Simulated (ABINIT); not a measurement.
## A GW chain in ABINIT: CdTe (F-43m)

Wanted: ground state, empty states, screening and self-energy for CdTe (F-43m).

Calculated with ABINIT 10.8.3; PBE and many-body steps on it, plane waves.

**What was measured.**

- Gap 1.32 ± 0.02 eV: direct optical gap from Tauc analysis, 2.5 h deposition; UV-vis diffuse reflectance; film (electrodeposited 2.5 h on FTO, nearly stoichiometric) (“Electrodeposition of CdTe Thin Films for Solar Energy Water Splitting”, 2020, pmc:7177234).

- Gap 1.592 eV: near-band-edge L1 bound-exciton energy extrapolated to 0 K (Varshni), slightly below the true gap; temperature-dependent photoluminescence; 0 K; bulk crystal (vertical Bridgman single crystal) (“Photoluminescence characteristics of Cd1-xMnxTe single crystals grown by the vertical Bridgman method”, 2012, pmc:3275455).

- Gap 1.48 ± 0.02 eV: direct optical gap from Tauc analysis, 1.5 h deposition; UV-vis diffuse reflectance; film (electrodeposited 1.5 h on FTO, Te-rich) (“Electrodeposition of CdTe Thin Films for Solar Energy Water Splitting”, 2020, pmc:7177234).

**1. Set-up**

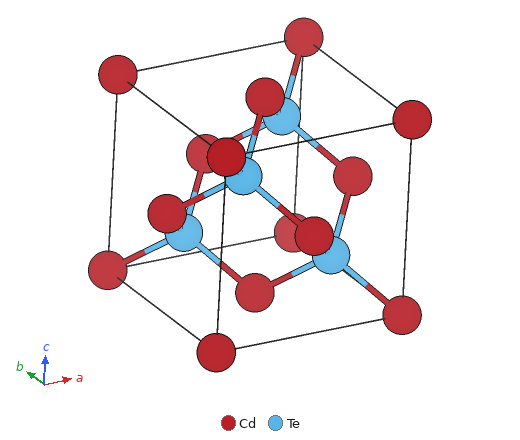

Start, viewed from a free direction; cadmium red, tellurium blue. This picture shows the conventional cell, with its axes. Bonds to atoms that aren't drawn are left out. Some periodic images of atoms are drawn too.

The cell and positions come from the Crystallography Open Database and are kept as given unless a step says otherwise. Spin-orbit coupling is left out unless a step names it.

**2. Ground state**

This step: ABINIT 10.8.3; DFT, PBE, plane waves, norm-conserving pseudopotentials.

The ground-state density comes first.

run.abi

```
acell 3*1.0 Angstrom
rprim 
  0.000000000000 3.240000000000 3.240000000000
  3.240000000000 0.000000000000 3.240000000000
  3.240000000000 3.240000000000 0.000000000000
ntypat 2
znucl 48 52
natom 2
typat 1 2
xred 
  0.000000000000 0.000000000000 0.000000000000
  0.250000000000 0.250000000000 0.250000000000
pp_dirpath "pseudos"
pseudos "Cd.upf, Te.upf"
ecut 47
ngkpt 6 6 6
nshiftk 1
shiftk 0 0 0
kptopt 1
chksymbreak 0
nband 27
occopt 1
tolvrs 1e-10
nstep 60
prtwf 0
optforces 0
optstress 0
indata_prefix "in"
outdata_prefix "out"
tmpdata_prefix "tmp"
```

The run is started by

```bash
> OMP_NUM_THREADS=1 mpirun -n 4 abinit run.abi > log
```

Numbers of over 12 decimals in the logs are rounded to 6 here.

The program printed:

```text
.Version 10.8.3 of ABINIT. v10.8.2 released Aug 2026.

 Symmetries : space group F-4 3 m (#216); Bravais cF (face-center cubic)
================================================================================
 Values of the parameters that define the memory need of the present run
     intxc =       0    ionmov =       0      iscf =       7    lmnmax =       8
     lnmax =       8     mgfft =      54  mpssoang =       4    mqgrid =    3001
     natom =       2  nloc_mem =       1    nspden =       1   nspinor =       1
    nsppol =       1      nsym =      24    n1xccc =    2501    ntypat =       2
    occopt =       1   xclevel =       2
-    mband =          27        mffmem =           1         mkmem =           4
       mpw =        7099          nfft =      157464          nkpt =          16
================================================================================
  Rough estimation (10% accuracy) of disk space for files :
================================================================================

--------------------------------------------------------------------------------
------------- Echo of variables that govern the present computation ------------
--------------------------------------------------------------------------------
 -outvars: echo values of preprocessed input variables --------
            acell      1.8897261259E+00  1.8897261259E+00  1.8897261259E+00 Bohr

      chksymbreak           0
             ecut      4.70000000E+01 Hartree
-          fftalg         312

              ixc     -101130
              kpt      0.00000000E+00  0.00000000E+00  0.00000000E+00
                       1.66666667E-01  0.00000000E+00  0.00000000E+00
                       3.33333333E-01  0.00000000E+00  0.00000000E+00
                       5.00000000E-01  0.00000000E+00  0.00000000E+00
                       1.66666667E-01  1.66666667E-01  0.00000000E+00
                       3.33333333E-01  1.66666667E-01  0.00000000E+00
                       5.00000000E-01  1.66666667E-01  0.00000000E+00
                      -3.33333333E-01  1.66666667E-01  0.00000000E+00
                      -1.66666667E-01  1.66666667E-01  0.00000000E+00
   [... 5 further rows ...]
                      -3.33333333E-01  3.33333333E-01  1.66666667E-01
                      -3.33333333E-01  5.00000000E-01  1.66666667E-01
         kptrlatt        6    0    0      0    6    0      0    0    6
          kptrlen      5.19529396E+01
P           mkmem           4
            natom           2
            nband          27
            ngfft          54      54      54
             nkpt          16
            nstep          60
             nsym          24
           ntypat           2
              occ      2.000000  2.000000  2.000000  2.000000  2.000000  2.000000
                       2.000000  2.000000  2.000000  2.000000  2.000000  2.000000
                       2.000000  2.000000  2.000000  2.000000  2.000000  2.000000
                       2.000000  2.000000  2.000000  2.000000  0.000000  0.000000
[...]
optforces           0
        optstress           0
            prtwf           0
            rprim      0.0000000000E+00  3.2400000000E+00  3.2400000000E+00
[...]
spgroup         216

           tolvrs      1.00000000E-10

             xred      0.0000000000E+00  0.0000000000E+00  0.0000000000E+00
[...]
znucl       48.00000   52.00000

================================================================================

 chkinp: Checking input parameters for consistency.

================================================================================
== DATASET  1 ==================================================================
-   mpi_nproc: 4, omp_nthreads: 1 (-1 if OMP is not activated)

--- !DatasetInfo
iteration_state: {dtset: 1, }
dimensions: {natom: 2, nkpt: 16, mband: 27, nsppol: 1, nspinor: 1, nspden: 1, mpw: 7099, }
cutoff_energies: {ecut:  47.0, pawecutdg:  -1.0, }
electrons: {nelect:   4.40000000E+01, charge:   0.00000000E+00, occopt:   1.00000000E+00, tsmear:   1.00000000E-02, }

 Real(R)+Recip(G) space primitive vectors, cartesian coordinates (Bohr,Bohr^-1):
 R(1)=  0.0000000  6.1227126  6.1227126  G(1)= -0.0816631  0.0816631  0.0816631
 R(2)=  6.1227126  0.0000000  6.1227126  G(2)=  0.0816631 -0.0816631  0.0816631
 R(3)=  6.1227126  6.1227126  0.0000000  G(3)=  0.0816631  0.0816631 -0.0816631
 Unit cell volume ucvol=  4.5905173E+02 bohr^3
 Angles (23,13,12)=  6.00000000E+01  6.00000000E+01  6.00000000E+01 degrees

 getcut: wavevector=  0.0000  0.0000  0.0000  ngfft=  54  54  54
         ecut(hartree)=     47.000   => boxcut(ratio)=   2.02148

--- Pseudopotential description ------------------------------------------------
- Cd Generated using ONCVPSP code by D. R. Hamann
- 48.00000  20.00000  171031                  znucl, zion, pspdat
12 -101130 2 -1 1368                          pspcod,pspxc,lmax,lloc,mmax
     nproj     2     2     2     0
  pspatm : epsatm=   19.67729986
         --- l  ekb(1:nproj) -->
[...]
pspatm: atomic psp has been read  and splines computed

- Te Generated using ONCVPSP code by D. R. Hamann
- 52.00000  24.00000  220131                  znucl, zion, pspdat
12 -101130 3 -1 1294                          pspcod,pspxc,lmax,lloc,mmax
     nproj     2     2     2     2
  pspatm : epsatm=   28.89495404
         --- l  ekb(1:nproj) -->
[...]
pspatm: atomic psp has been read  and splines computed

   2.13717917E+03                                ecore*ucvol(ha*bohr**3)
--------------------------------------------------------------------------------

_setup2: Arith. and geom. avg. npw (full set) are    7068.301    7068.284

================================================================================

--- !BeginCycle
iteration_state: {dtset: 1, }
solver: {iscf: 7, nstep: 60, nline: 4, wfoptalg: 0, }
tolerances: {tolvrs: 1.00E-10, }

     iter   Etot(hartree)      deltaE(h)  residm     vres2
 ETOT  1  -455.01451075098    -4.550E+02 5.250E-01 3.250E+02
 ETOT  2  -455.67603146776    -6.615E-01 1.543E-02 1.512E+02
 ETOT  3  -455.69372177424    -1.769E-02 7.941E-04 3.237E+00
 ETOT  4  -455.69383783588    -1.161E-04 1.955E-04 1.309E+00
 ETOT  5  -455.69391768050    -7.984E-05 9.521E-05 1.957E-01
 ETOT  6  -455.69394047356    -2.279E-05 6.636E-05 1.669E-02
 ETOT  7  -455.69394135313    -8.796E-07 4.673E-05 7.624E-04
 ETOT  8  -455.69394139116    -3.803E-08 3.583E-05 2.327E-05
 ETOT  9  -455.69394139298    -1.820E-09 2.608E-05 1.724E-06
 ETOT 10  -455.69394139315    -1.739E-10 2.059E-05 8.402E-08
 ETOT 11  -455.69394139315     6.082E-12 1.461E-05 2.478E-09
 ETOT 12  -455.69394139313     1.506E-11 1.183E-05 2.398E-11

 At SCF step   12       vres2   =  2.40E-11 < tolvrs=  1.00E-10 =>converged.

--- !ResultsGS
iteration_state: {dtset: 1, }
comment   : Summary of ground state results
lattice_vectors:
- [  0.0000000,   6.1227126,   6.1227126, ]
- [  6.1227126,   0.0000000,   6.1227126, ]
- [  6.1227126,   6.1227126,   0.0000000, ]
lattice_lengths: [   8.65882,    8.65882,    8.65882, ]
lattice_angles: [ 60.000,  60.000,  60.000, ] # degrees, (23, 13, 12)
lattice_volume:   4.5905173E+02
convergence: {deltae:  1.506E-11, res2:  2.398E-11, residm:  1.183E-05, diffor:  0.000E+00, }
etotal    :  -4.55693941E+02
entropy   :   0.00000000E+00
fermie    :   1.98221920E-01
cartesian_stress_tensor: null
pressure_GPa: null
xred      :
- [  0.0000E+00,   0.0000E+00,   0.0000E+00, Cd]
- [  2.5000E-01,   2.5000E-01,   2.5000E-01, Te]
cartesian_forces: null
force_length_stats: {min: null, max: null, mean: null, }

 Integrated electronic density in atomic spheres:
 ------------------------------------------------
 Atom  Sphere_radius  Integrated_density
    1        2.00000         17.16315695
    2        2.00000         19.94816551
================================================================================

 ----iterations are completed or convergence reached----

 Mean square residual over all n,k,spin=   27.379E-09; max=  11.825E-06
 reduced coordinates (array xred) for    2 atoms
       0.000000000000      0.000000000000      0.000000000000
       0.250000000000      0.250000000000      0.250000000000
 rms dE/dt=  0.0000E+00; max dE/dt=  0.0000E+00; dE/dt below (all hartree)
    1       0.000000000000      0.000000000000      0.000000000000
    2       0.000000000000      0.000000000000      0.000000000000

 cartesian coordinates (angstrom) at end:
    1      0.000000     0.000000     0.000000
    2      1.620000     1.620000     1.620000
 length scales=  1.889726125908  1.889726125908  1.889726125908 bohr
              =  1.000000000000  1.000000000000  1.000000000000 angstroms
 prteigrs : about to open file out_EIG
 Fermi (or HOMO) energy (hartree) =   0.19822   Average Vxc (hartree)=  -0.33179
 Eigenvalues (hartree) for nkpt=  16  k points:
 kpt#   1, nband= 27, wtk=  0.00463, kpt=  0.0000  0.0000  0.0000 (reduced coord)
  -5.63480   -3.79831   -3.79831   -3.79831   -3.55711   -2.12531   -2.12531   -2.12531
  -1.12571   -1.12571   -1.12571   -1.12542   -1.12542   -0.21246   -0.10626   -0.10626
  -0.10626   -0.09670   -0.09670    0.19822    0.19822    0.19822    0.22653    0.36807
   0.36807    0.36807    0.47246
 prteigrs : prtvol=0 or 1, do not print more k-points.

--- !EnergyTerms
iteration_state     : {dtset: 1, }
comment             : Components of total free energy in Hartree
kinetic             :  1.56465594521762E+02
hartree             :  1.70310574388539E+02
xc                  : -6.03547126857411E+01
Ewald energy        : -2.14148704060345E+02
psp_core            :  4.65563907701293E+00
local_psp           : -5.08624947885489E+02
non_local_psp       : -3.99738474886976E+00
total_energy        : -4.55693941393132E+02
total_energy_eV     : -1.24000638492019E+04
band_energy         : -6.58421566859635E+01

== END DATASET(S) ==============================================================
================================================================================

 -outvars: echo values of variables after computation  --------
           etotal     -4.5569394139E+02
            nband          27
             nkpt          16
          spgroup         216
 [... the other variables as echoed above ...]

 Calculation completed.
```

Elapsed: 42 s, on 4 MPI ranks of Arm Neoverse V1, shared host; peak memory 0.47 GiB.

This step gave:

| Quantity | Value |
| --- | --- |
| total energy | -12400.0638 eV |
| gap | 0.7704 eV |
| k of the valence top | 0, 0, 0 |
| k of the conduction bottom | 0, 0, 0 |
| least direct gap | 0.7704 eV |

The gap is direct, at Γ.

(Continued in part 2 of 3.)

[Paths, hosts, dates, memory and timing lines, banners, echoed tables and standing remarks are left out of the program output.]

[Logs are printed without paths, hosts, clocks, repeated set-up lines and the standing remarks that a program may print on its own settings, such as how far it seeks lower states.]

[Runs of the session that timed out or met a known fault of the program may be left out.]

[Hosts, paths, dates, database ids (printed as entryN), source tags and the programs' standing remarks are cut or masked in the printed files.]

[G0W0 gaps are taken among the corrected bands and points alone; a level outside them can change the order at an edge.]

[Where the unnamed code stands beside ABINIT at settings called matched, ABINIT's density can come from a denser mesh and the files from another edition; pairs whose starting gaps differed by over 0.03 eV were left out, so agreement reads better than it is.]
